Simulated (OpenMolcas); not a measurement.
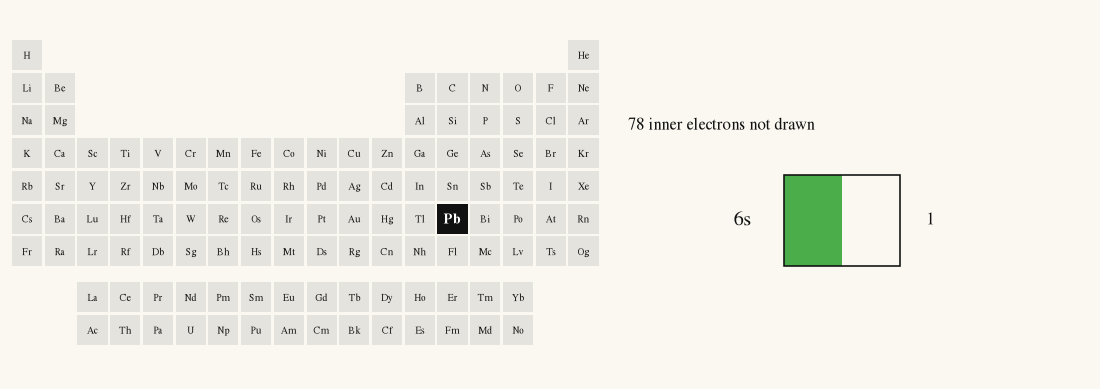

**Figure 1.** Left, the place of lead in the periodic table; right, the outer shells of the leading configuration of the lowest level: a box for each of the 2l + 1 orbitals, shaded by the share of the shell that is filled, with the electron count at the right.

Pb³⁺: multiconfigurational calculation

Pb³⁺. Computed at this level: state-averaged SS-RASPT2, IPEA shift 0.3, sigma2 shift 0.4 hartree, closed shells 5d correlated, active space 1 electron in the shells 6s 6p 6d; RAS3 6d with at most 1 electron, basis ANO-R3, X2C scalar Hamiltonian, spin-orbit coupling by RASSI with atomic mean-field integrals (OpenMolcas).

### Input file
```
&GATEWAY
Coord
1

Pb 0.0 0.0 0.0
Basis=ANO-R3
Group=XYZ
NoMove
AngMom=0.0 0.0 0.0
AMFI
&SEWARD
&RASSCF
FileOrb=start.orb
Symmetry=1
Spin=2
nActEl=1 0 0
Inactive=20 19
Ras2=1 3
CIRoot=1 1 1
SDav=1
CIMx=300
Iter=120 100
PrWF=0.3
OrbListing=Nothing
MaxOrb=0
Atom
>>> COPY $Project.JobIph JOBPRE
&RASSCF
FileOrb=start.orb
Symmetry=1
Spin=2
nActEl=1 0 1
Inactive=20 19
Ras2=1 3
Ras3=5 0
CIRoot=1 1 1
SDav=6
CIMx=300
Iter=120 100
PrWF=0.3
OrbListing=Nothing
MaxOrb=0
Thrs=2.0e-7 1.0e-1 5.0e-4
Atom
>>> COPY $Project.JobIph JOB001
&RASSCF
FileOrb=start.orb
Symmetry=2
Spin=2
nActEl=1 0 1
Inactive=20 19
Ras2=1 3
Ras3=5 0
CIRoot=3 3 1
SDav=3
CIMx=300
Iter=120 100
PrWF=0.3
OrbListing=Nothing
MaxOrb=0
Thrs=2.0e-7 1.0e-1 5.0e-4
Atom
>>> COPY $Project.JobIph JOB002
&RASSI
NrOfJobIphs=2 1 3
1
1 2 3
IphNames
JOB001
JOB002
EJob
SpinOrbit
DIPRint=1.0
SOCoupling=1000.0
Subsets=2
MEES
Property=10
'ANGMOM' 1 'ANGMOM' 2 'ANGMOM' 3 'MLTPL  1' 1 'MLTPL  1' 2 'MLTPL  1' 3
'AMFI' 1 'AMFI' 2 'AMFI' 3 'MLTPL  2' 6
SOProperty=3
'ANGMOM' 1 'ANGMOM' 2 'ANGMOM' 3
>>> COPY JOB001 $Project.JobIph
&CASPT2
Multistate=1 1
Frozen=15 19
IPEA=0.3
Sig2=0.4
MaxIter=60
WThr=0.0 0.3 0.05
PrWF=0.5
NoMix
>>> COPY JOB002 $Project.JobIph
&CASPT2
Multistate=3 1 2 3
NoMult
Frozen=15 19
IPEA=0.3
Sig2=0.4
MaxIter=60
WThr=0.0 0.3 0.05
PrWF=0.5
NoMix
```

The file start.orb holds starting orbitals from an earlier step. A driver script formed the levels outside the program, from RASSI's spin-orbit matrix and the CASPT2 energies (for multi-state variants, the effective Hamiltonian), averaged over the components of each term or state. The log and the time are those of the CASPT2 step.

Command:
```bash
OMP_NUM_THREADS=1 MOLCAS_MEM=2252 MOLCAS_PROJECT=a pymolcas a.inp > a.log  # once for each step of the input, in one work folder
```

### The program's output (extracts)
```
--- CASPT2 ---
Orbital specifications:
      -----------------------

      Symmetry species                           1   2
                                                ag  au
      Frozen orbitals                           15  19
      Inactive orbitals                          5   0
      Active orbitals                            6   3
      Secondary orbitals                        31  34
      Deleted orbitals                           0   0
      Number of basis functions                 57  56
Type of calculation                        SS-CASPT2
      Fock operator                              state-specific
      IPEA shift                                 0.30
      Real shift                                 0.00
      Imaginary shift                            0.00
      Sigma^2 regularizer                        0.40
      The input orbitals will be transformed to quasi-canonical
Reference energy:      -20878.3281558752
      E2 (Non-variational):      -0.3876587650
      Shift correction:           0.0000000076
      E2 (Variational):          -0.3876587574
      Total energy:          -20878.7158146325
      Residual norm:              0.0000002178
      Reference weight:           0.93986
      Contributions to the CASPT2 correlation energy
      Active & Virtual Only:         -0.0000000000
      One Inactive Excited:          -0.0633924441
      Two Inactive Excited:          -0.3242663209
::    CASPT2 Root  1     Total energy: -20878.71581463
--- CASPT2 ---
Orbital specifications:
      -----------------------

      Symmetry species                           1   2
                                                ag  au
      Frozen orbitals                           15  19
      Inactive orbitals                          5   0
      Active orbitals                            6   3
      Secondary orbitals                        31  34
      Deleted orbitals                           0   0
      Number of basis functions                 57  56
Type of calculation                        SS-CASPT2
      Fock operator                              state-specific
      IPEA shift                                 0.30
      Real shift                                 0.00
      Imaginary shift                            0.00
      Sigma^2 regularizer                        0.40
      The input orbitals will be transformed to quasi-canonical
Reference energy:      -20877.9295795220
      E2 (Non-variational):      -0.3694755493
      Shift correction:          -0.0000000442
      E2 (Variational):          -0.3694755935
      Total energy:          -20878.2990551155
      Residual norm:              0.0000007361
      Reference weight:           0.94225
      Contributions to the CASPT2 correlation energy
      Active & Virtual Only:         -0.0000000000
      One Inactive Excited:          -0.0448211463
      Two Inactive Excited:          -0.3246544030
Reference energy:      -20877.9295795220
      E2 (Non-variational):      -0.3694755493
      Shift correction:          -0.0000000442
      E2 (Variational):          -0.3694755935
      Total energy:          -20878.2990551155
      Residual norm:              0.0000007361
      Reference weight:           0.94225
      Contributions to the CASPT2 correlation energy
      Active & Virtual Only:         -0.0000000000
      One Inactive Excited:          -0.0448211463
      Two Inactive Excited:          -0.3246544030
::    CASPT2 Root  1     Total energy: -20878.29905512
::    CASPT2 Root  2     Total energy: -20878.29905512
::    CASPT2 Root  3     Total energy: -20878.29905512
```

### Spin-orbit levels, grouped by J and assigned

```
Configuration   Level  E (cm⁻¹)  LS purity (%)  Landé g
           6s   ²S₁/₂         0            100    2.002
           6p  ²P°₁/₂    80,400            100    0.666
           6p  ²P°₃/₂    97,000            100    1.334
```

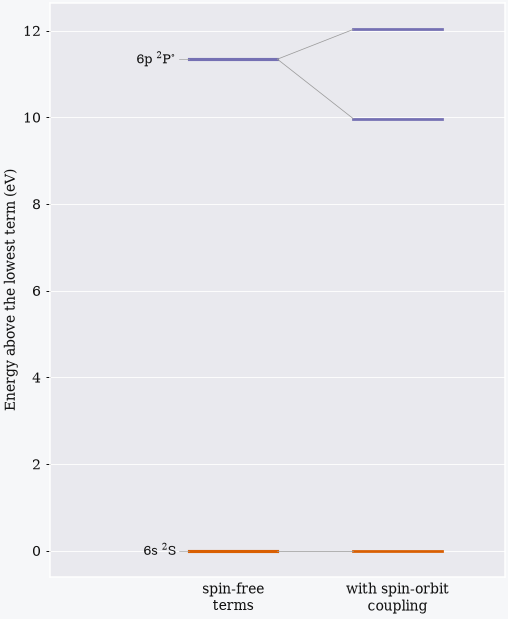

**Figure 2.** Terms of Pb IV (Pb³⁺) without and with spin-orbit coupling; the J values are left off. 6s ²S (at 0) gives the one level J = 1/2; 6p ²P° (at 11.3 eV) splits over 2.06 eV into J = 1/2, 3/2 from the bottom up (normal). The ground level lies 0 below the lowest term.

### Results in brief

```
                                 quantity                      value
                                  outcome                  converged
                             lowest level                   6s ²S₁/₂
                      first excited level     6p ²P°₁/₂, 80,396 cm⁻¹
      energy of the lowest spin-free term       −20878.71581 hartree
    energy of the lowest spin-orbit level       −20878.71581 hartree
                CASPT2 correlation energy            −0.3877 hartree
largest spread among components of a term                   0.0 cm⁻¹
                  lowest reference weight                      0.940
                                 hardware  1 CPU thread, shared host
                                wall time                        2 s
```

### Notes

To bear in mind: extra active shells serve correlation only, their own levels not computed; spin-orbit splittings of 6p ions too small.
